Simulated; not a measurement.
# InP (P6_3mc): phonons up a ladder of methods

Which level is worth its cost for the vibrations of InP (P6_3mc)?

Main program and level: unnamed code; DFT LDA, scalar-relativistic, plane waves, PAW; PAW set soft_1, in the first sound run; inputs show where later runs differ.

**1. Starting point**

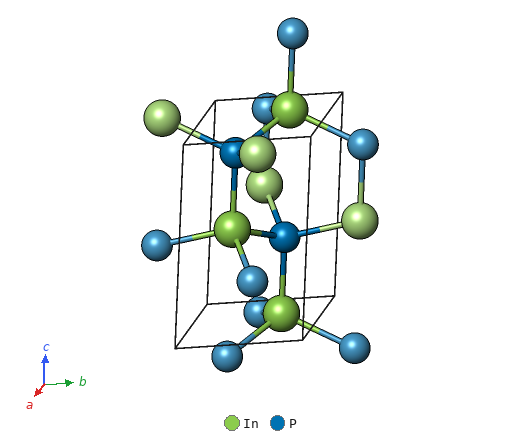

The cell as given, slightly off an axis (indium green, phosphorus blue). Some periodic images of atoms are drawn too.

As a file:

```cif
data_structure
_symmetry_space_group_name_H-M 'P6_3mc'
_symmetry_Int_Tables_number 186
_cell_length_a 4.1681
_cell_length_b 4.1681
_cell_length_c 6.8400
_cell_angle_alpha 90.000
_cell_angle_beta 90.000
_cell_angle_gamma 120.000
_cell_volume 102.91
loop_
_atom_site_label
_atom_site_type_symbol
_atom_site_symmetry_multiplicity
_atom_site_Wyckoff_symbol
_atom_site_fract_x
_atom_site_fract_y
_atom_site_fract_z
_atom_site_occupancy
In1 In 2 b 0.66667 0.33333 0.50020 1
P1 P 2 b 0.66667 0.33333 0.87480 1
```

**2. Bringing the structure to rest**

Harmonic phonons are second derivatives at a point where the forces vanish, and they are wanted at zero stress, so atoms and cell are relaxed first.

The input, input.yaml:

```yaml
crystal:
  lattice:
    - [4.1681106533, 0.0, 0.0]
    - [-2.0840553266, 3.6096897115, 0.0]
    - [0.0, 0.0, 6.83999007]
  atoms:
    - { symbol: In, position: [0.66666667, 0.33333333, 0.50019625] }
    - { symbol: In, position: [0.33333333, 0.66666667, 0.00019625] }
    - { symbol: P, position: [0.66666667, 0.33333333, 0.87480475] }
    - { symbol: P, position: [0.33333333, 0.66666667, 0.37480475] }
kpoints:
  mp_grid: { grid: [9, 9, 6] }
hamiltonian:
  xc: lda
  pseudopotentials: { kind: paw, paw: { folder: soft_1 }, xc_functional: pbe }
scf:
  occupations: { method: gaussian, width: 0.02 }
output:
  forces: true
  stress: true
  eigenvalues: true
  write_density: true
  write_potential: true
  elf: true
  volumetric_format: npy
relax:
  adjacent_minimum: "off"
  f_tol: 0.005
  max_steps: 80
  cell: { stress_tol: 0.05 }
```

Command:

```
dft run input.yaml --threads 4 --pin off --max-ram 16384MiB --backend cpu --events-out ev --progress --plain --runs-dir out
```

Numbers of over 12 decimals in the logs are rounded to 6 here.

The program printed:

```text
Engine: dft, aarch64-unknown-linux-gnu
Pseudopotentials: kind: paw
Pseudopotential: In, paw, valence charge 13, recommended cutoff 420 eV (normal), soft_1/In.paw
Pseudopotential: P, paw, valence charge 5, recommended cutoff 420 eV (normal), soft_1/P.paw
Functional definition: SPW92
  exchange = slater_x
  correlation = pw_c
Crystal: 4 atoms, lattice volume = 102.912 Å³
Basis set: ecut = 420 eV, 1985 PW (Γ)
Bands: 22, of which v1, the nominal top of the filled ones, is band 18 counted from 1 (17 counted from 0)
Symmetry: 12 space group operations
Space group: P63mc (ITA 186), of the structure as read, at distance tolerance 4.7e-5 Å
k-points: 48 of 486 (time reversal used)
Non-local potential: In, projectors of the file, l = 0: 2, l = 1: 2, l = 2: 2, l = 3: 1
Non-local potential: P, projectors of the file, l = 0: 2, l = 1: 2, l = 2: 1
PAW form: soft (Blöchl's): semilocal exchange-correlation on the pseudo side does not see the compensation charge
PAW frozen core: In, regenerated for the run's functional, and the local potential with it (the file was generated under x = pbe(κ = 0.804, μ = 0.219515), c = pbe(β = 0.066725))
PAW frozen core: P, regenerated for the run's functional, and the local potential with it (the file was generated under x = pbe(κ = 0.804, μ = 0.219515), c = pbe(β = 0.066725))
PAW one-centre angular grid: In, 590 points (default); XC on 64 Gauss nodes
PAW one-centre angular grid: P, 110 points (default); XC on 64 Gauss nodes
Initial density: superposition of atomic densities (chi_scale 0.1, normalization cell, long waves kept (reshape's long-wave potential 0.00 eV rms))
Initial wavefunctions: pseudopotential atomic-orbital guess
Functional: x = slater, c = lda
SCF iter   1: F=—  HF=-12367.641581 eV  |F-HF|=—  |Δ(HF+E_count)|=         —  Δρ=3.15e-2  dr2=1.53e0  ethr=3.10e-3  ⟨swp⟩=7.4  Hψ=5787  notcnv=0
preconditioner: auto → Resta (q_TF=auto, 2.290 Å⁻¹)  ε∞=3.9  [insulator: Δε(μ)=0.745 eV  Ē_g=12.865 eV  σ=0.020 eV  W_gap=1.00  n_scr=22 (ndim 8)  ℏωp=22.0 eV  f_vac=0.000  D(μ)=0.00/eV (n_scr^D=0)  ε∞_Penn≈3.9]
SCF iter   2: F=—  HF=-12367.223597 eV  |F-HF|=—  |Δ(HF+E_count)|=   4.18e-1  Δρ=1.66e-2  dr2=2.96e-1  ethr=3.10e-3  ⟨swp⟩=3.0  Hψ=1964  notcnv=0
SCF iter   3: F=—  HF=-12367.154823 eV  |F-HF|=—  |Δ(HF+E_count)|=   6.88e-2  Δρ=4.10e-3  dr2=2.16e-2  ethr=8.23e-4  ⟨swp⟩=2.4  Hψ=1487  notcnv=0
SCF iter   4: F=—  HF=-12367.151627 eV  |F-HF|=—  |Δ(HF+E_count)|=   3.20e-3  Δρ=7.78e-4  dr2=9.86e-4  ethr=6.00e-5  ⟨swp⟩=2.6  Hψ=1592  notcnv=0
SCF iter   5: F=—  HF=-12367.151903 eV  |F-HF|=—  |Δ(HF+E_count)|=   2.76e-4  Δρ=2.79e-4  dr2=8.75e-5  ethr=2.74e-6  ⟨swp⟩=2.9  Hψ=2057  notcnv=0
SCF iter   6: F=—  HF=-12367.151931 eV  |F-HF|=—  |Δ(HF+E_count)|=   2.77e-5  Δρ=3.85e-5  dr2=1.34e-6  ethr=2.43e-7  ⟨swp⟩=2.6  Hψ=1948  notcnv=0
SCF iter   7: F=-12367.151932 eV  HF=-12367.151932 eV  |F-HF|=2.27e-8  |Δ(HF+E_count)|=   8.07e-7  Δρ=7.42e-6  dr2=7.84e-8  ethr=2.78e-10  ⟨swp⟩=13.5  Hψ=9333  notcnv=0
SCF 1 converged in 7 iterations: F = -12367.151932 eV  dr2 = 7.84e-8
  greatest PAW one-centre occupation: 0.982 electrons in one spin orbital (limit 2), on the In atom at site 1 (counted from 0), in its partial waves of l = 2
relax step   1: F+E_penalty+E_count = -12367.15193157 eV  Δ(F+E_penalty+E_count) = +0.000e0 eV  max|allowed force component| = 6.869e-3 eV/Å  Δτ_max = 0.0000 Å  P = -2.605 GPa  Ω = 102.912 Å³  (7 SCF iters, dr2 threshold 1.00e-7 eV, accepted)
Crystal: 4 atoms, lattice volume = 97.871 Å³
Basis set: ecut = 420 eV, 1919 PW (Γ)
Initial density: handed on by an earlier stage of this run
Initial wavefunctions: those handed on with the density
iter 1 solved again at ethr=3.03e-5 eV; its pass at ethr=3.10e-3 eV (dr2=1.09e-2 eV) is discarded
SCF iter   1: F=—  HF=-12367.188052 eV  |F-HF|=—  |Δ(HF+E_count)|=         —  Δρ=2.42e-3  dr2=1.07e-2  ethr=3.03e-5  ⟨swp⟩=2.1  Hψ=6956  notcnv=0
preconditioner: auto → Resta (q_TF=auto, 2.309 Å⁻¹)  ε∞=3.9  [insulator: Δε(μ)=0.721 eV  Ē_g=13.268 eV  σ=0.020 eV  W_gap=1.00  n_scr=22 (ndim 8)  ℏωp=22.5 eV  f_vac=0.015  D(μ)=0.00/eV (n_scr^D=0)  ε∞_Penn≈3.9]
SCF iter   2: F=—  HF=-12367.184974 eV  |F-HF|=—  |Δ(HF+E_count)|=   3.08e-3  Δρ=1.09e-3  dr2=1.87e-3  ethr=2.97e-5  ⟨swp⟩=2.0  Hψ=1526  notcnv=0
SCF iter   3: F=—  HF=-12367.184552 eV  |F-HF|=—  |Δ(HF+E_count)|=   4.22e-4  Δρ=3.04e-4  dr2=1.39e-4  ethr=5.20e-6  ⟨swp⟩=2.0  Hψ=1405  notcnv=0
SCF iter   4: F=—  HF=-12367.184553 eV  |F-HF|=—  |Δ(HF+E_count)|=   1.00e-6  Δρ=6.21e-5  dr2=6.52e-6  ethr=3.87e-7  ⟨swp⟩=2.4  Hψ=1377  notcnv=0
SCF iter   5: F=—  HF=-12367.184554 eV  |F-HF|=—  |Δ(HF+E_count)|=   9.49e-7  Δρ=2.48e-5  dr2=5.16e-7  ethr=1.81e-8  ⟨swp⟩=2.2  Hψ=1866  notcnv=0
SCF iter   6: F=-12367.184554 eV  HF=-12367.184554 eV  |F-HF|=1.68e-9  |Δ(HF+E_count)|=   2.60e-7  Δρ=2.80e-6  dr2=9.67e-9  ethr=1.11e-9  ⟨swp⟩=12.3  Hψ=8462  notcnv=0
SCF 2 converged in 6 iterations: F = -12367.184554 eV  dr2 = 9.67e-9
  greatest PAW one-centre occupation: 0.982 electrons in one spin orbital (limit 2), on the In atom at site 0 (counted from 0), in its partial waves of l = 2
relax step   2: F+E_penalty+E_count = -12367.18455396 eV  Δ(F+E_penalty+E_count) = -3.262e-2 eV  max|allowed force component| = 4.363e-3 eV/Å  Δτ_max = 0.0005 Å  P = +0.725 GPa  Ω = 97.871 Å³  energy of the carried Pulay correction = +5.197e-4 eV  (6 SCF iters, dr2 threshold 4.00e-7 eV, accepted)
Crystal: 4 atoms, lattice volume = 98.924 Å³
iter 1 solved again at ethr=1.30e-6 eV; its pass at ethr=3.10e-3 eV (dr2=4.68e-4 eV) is discarded
SCF iter   1: F=—  HF=-12367.186808 eV  |F-HF|=—  |Δ(HF+E_count)|=         —  Δρ=5.39e-4  dr2=5.43e-4  ethr=1.30e-6  ⟨swp⟩=2.9  Hψ=6593  notcnv=0
preconditioner: auto → Resta (q_TF=auto, 2.305 Å⁻¹)  ε∞=3.9  [insulator: Δε(μ)=0.630 eV  Ē_g=13.243 eV  σ=0.020 eV  W_gap=1.00  n_scr=22 (ndim 8)  ℏωp=22.4 eV  f_vac=0.023  D(μ)=0.00/eV (n_scr^D=0)  ε∞_Penn≈3.9]
SCF iter   2: F=—  HF=-12367.186652 eV  |F-HF|=—  |Δ(HF+E_count)|=   1.56e-4  Δρ=2.37e-4  dr2=8.90e-5  ethr=1.30e-6  ⟨swp⟩=2.0  Hψ=1363  notcnv=0
SCF iter   3: F=—  HF=-12367.186631 eV  |F-HF|=—  |Δ(HF+E_count)|=   2.15e-5  Δρ=7.03e-5  dr2=7.67e-6  ethr=2.47e-7  ⟨swp⟩=2.0  Hψ=1360  notcnv=0
SCF iter   4: F=—  HF=-12367.186630 eV  |F-HF|=—  |Δ(HF+E_count)|=   2.33e-7  Δρ=2.03e-5  dr2=6.47e-7  ethr=2.13e-8  ⟨swp⟩=3.0  Hψ=1977  notcnv=0
SCF iter   5: F=-12367.186630 eV  HF=-12367.186630 eV  |F-HF|=2.10e-8  |Δ(HF+E_count)|=   4.68e-8  Δρ=6.39e-6  dr2=4.03e-8  ethr=1.11e-9  ⟨swp⟩=12.1  Hψ=8618  notcnv=0
SCF 3 converged in 5 iterations: F = -12367.186630 eV  dr2 = 4.03e-8
relax step   3: F+E_penalty+E_count = -12367.18663033 eV  Δ(F+E_penalty+E_count) = -2.076e-3 eV  max|allowed force component| = 8.534e-4 eV/Å  Δτ_max = 0.0006 Å  P = -0.054 GPa  Ω = 98.924 Å³  energy of the carried Pulay correction = +4.090e-4 eV  (5 SCF iters, dr2 threshold 4.00e-7 eV, accepted)
[...]
relax step   4: F+E_penalty+E_count = -12367.18665150 eV  Δ(F+E_penalty+E_count) = -2.117e-5 eV  max|allowed force component| = 6.163e-5 eV/Å  Δτ_max = 0.0002 Å  P = -0.001 GPa  Ω = 98.851 Å³  energy of the carried Pulay correction = +4.166e-4 eV  (4 SCF iters, dr2 threshold 1.08e-8 eV, accepted)
Initial wavefunctions: pseudopotential atomic-orbital guess (no wavefunctions were taken with the density)
iter 1 solved again at ethr=3.12e-7 eV; its pass at ethr=3.10e-3 eV (dr2=1.12e-4 eV) is discarded
SCF iter   1: F=—  HF=-12367.186278 eV  |F-HF|=—  |Δ(HF+E_count)|=         —  Δρ=3.38e-5  dr2=1.95e-7  ethr=3.12e-7  ⟨swp⟩=4.0  Hψ=9444  notcnv=0
preconditioner: auto → Resta (q_TF=auto, 2.306 Å⁻¹)  ε∞=3.9  [insulator: Δε(μ)=0.640 eV  Ē_g=13.242 eV  σ=0.020 eV  W_gap=1.00  n_scr=22 (ndim 8)  ℏωp=22.4 eV  f_vac=0.022  D(μ)=0.00/eV (n_scr^D=0)  ε∞_Penn≈3.9]
SCF iter   2: F=—  HF=-12367.186277 eV  |F-HF|=—  |Δ(HF+E_count)|=   1.27e-6  Δρ=1.65e-5  dr2=5.25e-8  ethr=5.41e-10  ⟨swp⟩=2.9  Hψ=2087  notcnv=0
SCF iter   3: F=—  HF=-12367.186277 eV  |F-HF|=—  |Δ(HF+E_count)|=   1.10e-8  Δρ=4.13e-6  dr2=3.74e-9  ethr=1.46e-10  ⟨swp⟩=1.4  Hψ=1114  notcnv=0
SCF iter   4: F=-12367.186277 eV  HF=-12367.186277 eV  |F-HF|=2.00e-11  |Δ(HF+E_count)|=  1.93e-10  Δρ=1.67e-7  dr2=1.80e-11  ethr=1.00e-12  ⟨swp⟩=7.9  Hψ=7374  notcnv=0
SCF 5 converged in 4 iterations: F = -12367.186277 eV  dr2 = 1.80e-11
relax step   5: F+E_penalty+E_count = -12367.18627704 eV  Δ(F+E_penalty+E_count) = +3.745e-4 eV  max|allowed force component| = 6.241e-5 eV/Å  Δτ_max = 0.0000 Å  P = -0.004 GPa  Ω = 98.851 Å³  stress off target by 4.69e-3 GPa  SCF on the basis re-selected at this cell (its energy is not comparable with the rows above)  (4 SCF iters)
basis re-selected at this cell: Δ(F+E_penalty+E_count) = +3.745e-4 eV, ΔP = -0.004 GPa vs the last step (what re-selecting the basis moved, of the pressure what is left beyond the Pulay correction that the steps carried, after the strain that the cell walked since its last selection, with what the two solves' SCF thresholds leave and, on support functions, any second-order correction that the steps lacked; it is no m [...]
SCF converged after 4 iterations
Free energy (F): -12367.186277 eV
Harris-Foulkes:  -12367.186277 eV  (|F-HF|=2.00e-11)
Internal energy: -12367.186277 eV  (E = F + TS)
E sigma→0 (E₀):  -12367.186277 eV
Fermi energy:    7.376857 eV
--- Per-component energies (eV) ---
  E_band       = -106.081261
  E_kinetic    = 578.429655
  E_local      = -2654.365864  (includes V_loc(G=0)·N_el)
  E_nonlocal   = 727.910945
  E_hartree    = 1060.681756
  E_xc         = -428.269547
  E_vxc        = -303.548549  (∫ρ·V_xc dr)
  E_paw        = -9198.548258  (= ΣΔE_a)
  E_vpaw       = -575.871177  (= ΣTr[D̂ρ^β])
  E_aug_tail   = 0.000167  (compensation charges beyond the density's cutoff)
  E_ewald      = -2453.828904
  E_core_change = 0.803772  (= ΣΔE_core)
  E_smearing   = -0.000000  (= −TS)
  E_closure    = -0.000000  (closes the sum)
  Σ components = -12367.186277   (vs F -12367.186277, Δ=0.00e0)
--- Forces (eV/Å), atoms counted from 1 ---
  atom   1  In    -0.00000000     0.00000000    -0.00006255
  atom   2  In     0.00000000    -0.00000000    -0.00006255
  atom   3  P     -0.00000000     0.00000000     0.00006228
  atom   4  P      0.00000000    -0.00000000     0.00006228
  max |Σ_I F_I| component: 5.44e-7 eV/Å
--- Stress (GPa, compression-positive) ---
       -0.003999      -0.000000      -0.000000
       -0.000000      -0.003999       0.000000
       -0.000000       0.000000      -0.004687
  P = ⅓ Tr σ = -0.0042 GPa (-0.042 kbar)
--- Band table (eV; the first three rows and the last of 48) ---
  k-point 0: bands = [... 14 lower, 5.9749, 6.9340, 7.0568, 7.0568, 7.6965, 8.1543, 10.8745, 10.8745]
  k-point 1: bands = [... 14 lower, 6.0349, 6.0349, 6.9670, 6.9670, 8.2269, 8.4604, 10.9492, 10.9492]
  k-point 2: bands = [... 14 lower, 6.2057, 6.2057, 6.7385, 6.7385, 8.4377, 8.9294, 11.1644, 11.1644]
  k-point 47: bands = [... 14 lower, 3.6300, 3.6300, 5.5152, 5.5152, 9.4724, 9.4724, 11.5561, 11.5561]
--- Relaxed structure (4 steps of the walk, 4 accepted, 1 SCFs on fresh bases) ---
  F+E_penalty+E_count = -12367.18627704 eV   max|allowed force component| = 6.241e-5 eV/Å   (the final SCF, on the basis selected at the relaxed cell)
  cell:  # Å, volume = 98.8508 Å³
    - [4.110977, -2.8471841991792914e-11, 0]
    - [-2.055489, 3.560211, 0]
    - [0, 0, 6.753974]
  atoms:
    - { symbol: In, position: [0.666667, 0.333333, 0.500323] }
    - { symbol: In, position: [0.333333, 0.666667, 0.00032305] }
    - { symbol: P, position: [0.666667, 0.333333, 0.874678] }
    - { symbol: P, position: [0.333333, 0.666667, 0.374678] }
```

Wall time 16 s (4 threads of Arm Neoverse V2, shared host); peak memory 0.41 GiB; 61 s of CPU time.

Step by step:

```tsv
step	energy less that of the first step (eV)	largest force component (eV/Å)	pressure (GPa)	volume (Å³)
1	0.0000	0.0069	-2.60	102.91
2	-0.0326	0.0044	0.72	97.87
3	-0.0347	0.0009	-0.05	98.92
4	-0.0347	0.0001	0.00	98.85
5*	-0.0343	0.0001	0.00	98.85
```

Relaxation steps marked * repeat the geometry before them on a plane-wave basis chosen anew for their cell, so energy and pressure can jump there.

The run keeps the 12 symmetry operations that it works with, so distortions that break them were not tested.

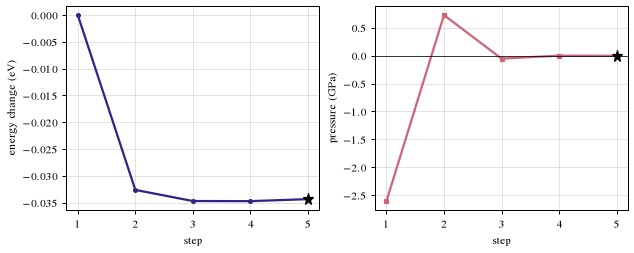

Energy and pressure along the relaxation. Stars mark steps on a basis chosen anew.

```tsv
conventional cell, symmetrised	before	after	change
a (Å)	4.168	4.111	-1.4 %
b (Å)	4.168	4.111	-1.4 %
c (Å)	6.840	6.754	-1.3 %
volume (Å³/atom)	25.73	24.71	-3.9 %
```

Final coordinates:

```xyz
4
Lattice="4.1110 0.0000 0.0000 -2.0555 3.5602 0.0000 0.0000 0.0000 6.7540" Properties=species:S:1:pos:R:3 pbc="T T T"
In    2.0555    1.1867    3.3792
In    0.0000    2.3735    0.0022
P     2.0555    1.1867    5.9076
P     0.0000    2.3735    2.5306
```

This step gave:

| Quantity | Value |
| --- | --- |
| pressure | -0.004229 GPa |
| gap on the k-mesh | 0.6397 eV |
| volume per atom | 24.71 Å³ |
| direct gap on mesh | 0.6397 eV |

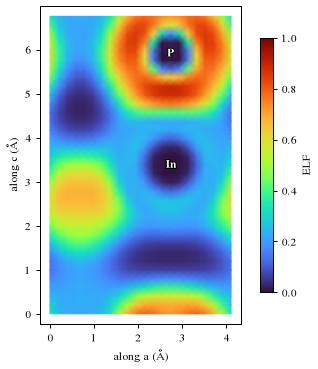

ELF in the ac plane at fractional y = 0.333, with atoms of In and P within 0.2 Å of it. It is the smooth field of the valence electrons, not physical close to the nuclei.

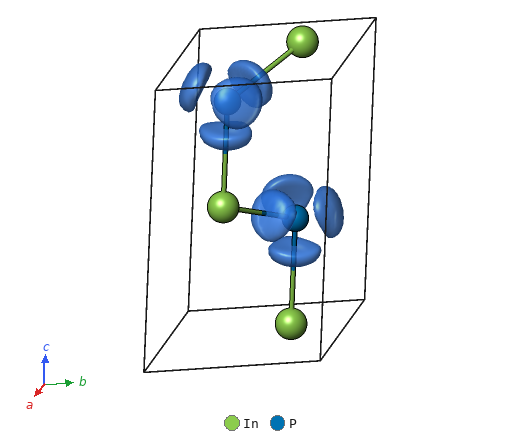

Surface of ELF = 0.82.

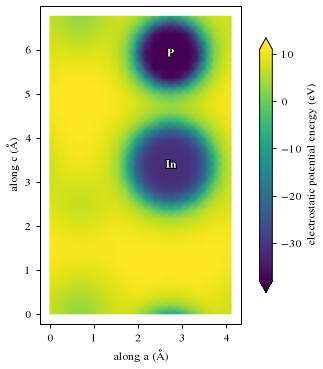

Electrostatic potential energy in the ac plane at fractional y = 0.333, with atoms of In and P within 0.2 Å of it. With pseudopotentials it is smooth inside the atoms' cores, unlike the true potential.

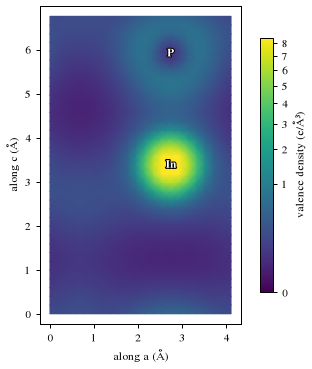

Valence density in the ac plane at fractional y = 0.333, with atoms of In and P within 0.2 Å of it. It is the smooth field of the valence electrons, not physical close to the nuclei. The colour scale is stretched toward low values.

In this step the volume went from 25.73 to 24.71 Å³/atom.

**3. Relaxing to small forces for the phonons**

Phonons need a cell at rest on their own settings, so the relaxation is repeated with tight tolerances on forces and stress, using the mesh and the filling of the phonon run that follows.

The input, input.yaml:

```yaml
crystal:
  lattice:
    - [4.1109774335, 0.0, 0.0]
    - [-2.0554887167, 3.5602108918, 0.0]
    - [0.0, 0.0, 6.7539741587]
  atoms:
    - { symbol: In, position: [0.6666666667, 0.3333333333, 0.50032305] }
    - { symbol: In, position: [0.3333333333, 0.6666666667, 0.00032305] }
    - { symbol: P, position: [0.6666666667, 0.3333333333, 0.87467795] }
    - { symbol: P, position: [0.3333333333, 0.6666666667, 0.37467795] }
kpoints:
  mp_grid: { grid: [9, 9, 6] }
hamiltonian:
  xc: lda
  pseudopotentials: { kind: paw, paw: { folder: soft_1 }, xc_functional: pbe }
scf:
  occupations: { method: fixed }
output:
  forces: true
  stress: true
  eigenvalues: true
relax:
  adjacent_minimum: "off"
  f_tol: 0.001
  max_steps: 60
  cell: { stress_tol: 0.01 }
```

The program printed:

```text
[...]
Crystal: 4 atoms, lattice volume = 98.851 Å³
Basis set: ecut = 420 eV, 1919 PW (Γ)
Bands: 22, of which v1, the nominal top of the filled ones, is band 18 counted from 1 (17 counted from 0)
Symmetry: 12 space group operations
[...]
k-points: 48 of 486 (time reversal used)
[...]
cell:  # Å, volume = 98.8508 Å³
    - [4.110977, -2.8867082435251053e-11, 0.0]
    - [-2.055489, 3.560211, 0.0]
    - [0.0, 0.0, 6.7539741587]
  atoms:
    - { symbol: In, position: [0.666667, 0.333333, 0.50032305] }
    - { symbol: In, position: [0.333333, 0.666667, 0.00032305] }
    - { symbol: P, position: [0.666667, 0.333333, 0.87467795] }
    - { symbol: P, position: [0.333333, 0.666667, 0.37467795] }
[key lines of the parts left out:]
SCF converged after 7 iterations
Free energy (F): -12367.186277 eV
Fermi energy:    7.056787 eV
P = ⅓ Tr σ = -0.0042 GPa (-0.042 kbar)
```

Elapsed: 6.8 s, on 4 threads; peak memory 0.39 GiB; 26 s of CPU time.

Little changed from the start: no atom moved by 0.005 Å and no cell edge by 0.1 %.

This step gave:

```
pressure : -0.004232 GPa
```

The largest force component left is 0.062 meV/Å and the pressure is -0.004 GPa, within the tolerances set. The cell now holds 24.71 Å³/atom.

[end of part 1 of 3]

[Logs are printed without paths, hosts, clocks, repeated set-up lines and the standing remarks that a program may print on its own settings, such as how far it seeks lower states.]

[Hosts, paths, dates, database ids (printed as entryN), source tags and the programs' standing remarks are cut or masked in the printed files.]
